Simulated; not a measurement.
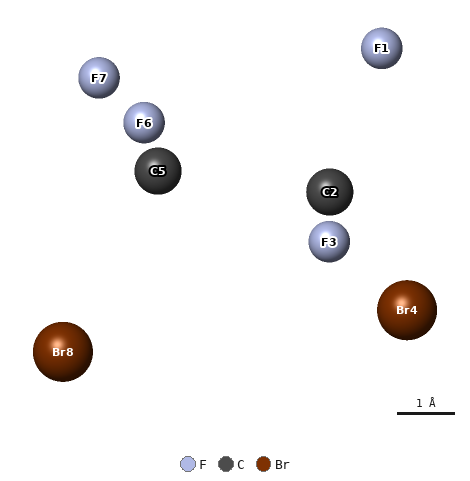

*The structure as given in the input (ball-and-stick view, seen on its broad side; atoms are numbered from 1 in the order of the input). Sticks are drawn by distance; a stretched bond gets none, so the picture shows separate pieces.*

**C$_{2}$Br$_{2}$F$_{4}$: single-point calculation**

System: C$_{2}$Br$_{2}$F$_{4}$.
Method: RKS PBE-QIDH/aug-pcseg-2.

Some settings of this run were made unusual or wrong on purpose. The geometry comes from this level: PBE0-D4/def2-TZVP.

The input:
```yaml
crystal:
  periodic: [false, false, false]
  atoms:
    - {symbol: F, position_ang: [2.214204, 1.560832, -2.417456]}
    - {symbol: C, position_ang: [0.612981, -0.468101, -1.505385]}
    - {symbol: F, position_ang: [1.513686, -2.549728, -1.062638]}
    - {symbol: Br, position_ang: [-2.285999, -0.528529, -3.430568]}
    - {symbol: C, position_ang: [-0.243771, 0.727640, 1.302949]}
    - {symbol: F, position_ang: [-1.194722, 2.815945, 1.113141]}
    - {symbol: F, position_ang: [1.806150, 1.002699, 2.713388]}
    - {symbol: Br, position_ang: [-2.265529, -1.844482, 2.991148]}
basis:
  gaussian: {orbitals: aug-pcseg-2}
hamiltonian: {xc: {name: PBE-QIDH}}
accuracy: high
```

Launch command:
```bash
dft run in.yaml --threads 2 --pin off --events-out ev --progress --plain --max-ram 32768MiB --backend cuda --devices 0, --max-vram 18GiB
```

Output:
```
Functional definition: PBE-QIDH
  name "PBE-QIDH"
  cite "Brémond, Sancho-García, Pérez-Jiménez & Adamo, J. Chem. Phys. 141, 031101 (2014) doi:10.1063/1.4890314"
  cite "Perdew, Burke & Ernzerhof, Phys. Rev. Lett. 77, 3865 (1996) doi:10.1103/PhysRevLett.77.3865"
  parameter a = 3^(-1/3)
  parameter c = 1/3
  exchange = (1 - a)*pbe_x + a*exact_x
  correlation = (1 - c)*pbe_c + c*(mp2_os + mp2_ss)
6099 factors; integrals over basis functions are off by at most 4.8e-9 eV
mean field evaluation 1: about -152906.9426 eV, gradient 9.6e1 eV
mean field evaluation 2: about -152906.9626 eV, gradient 9.6e1 eV
mean field evaluation 4: about -152625.1366 eV, gradient 2.6e2 eV
mean field evaluation 8: about -152922.7785 eV, gradient 5.6e1 eV
mean field evaluation 16: about -152937.5484 eV, gradient 1.3e-1 eV
mean field evaluation 32: about -152937.5505 eV, gradient 1.9e-8 eV
mean field evaluation 64: about -152937.5412 eV, gradient 1.4e0 eV
mean field evaluation 96: about -152937.5342 eV, gradient 1.2e0 eV
mean field evaluation 128: about -152937.5335 eV, gradient 3.2e-1 eV
mean field evaluation 160: about -152893.8612 eV, gradient 5.3e1 eV
mean field -152937.55045643 eV, -5620.3513144788 hartree, gradient 2.0e-8 eV, S^2 0.000000; 6 other end points of the search recorded, 0 dependent functions left out; unrestricted orbitals would lower it
24 core orbitals not correlated: weight in the atoms' cores, before any rotation towards them, 1.000 or more for the frozen orbitals, at most 0.000 for the correlated occupied ones
reference -152937.55045931 eV, -5620.3513145847 hartree; 35, 35 occupied and 335, 335 virtual orbitals, 6099 factors
second order -71.86298887 eV of doubles, -0.00000000 eV of singles
Total energy: -152961.50478894 eV, -5621.2316199616 hartree
```

What the run reported:

| quantity | value |
| --- | --- |
| outcome | converged |
| total energy | −152961.5048 eV |
| mean-field energy | −152937.5505 eV |
| SCF solution under orbital rotations | stable within restricted orbitals |
| hardware | 2 CPU threads, shared host |
| wall time | 65 s (CPU time 76 s) |
| peak memory | 4.1 GiB |

This input holds a deliberate fault: the coordinates are scaled as if typed in the wrong unit. The run converged all the same; its numbers are those of the faulty input and shouldn't be used.

Hardware used: one NVIDIA H100 GPU, with 2 threads of AMD EPYC 7R13. The machine and GPU were shared, and the program was a development build.
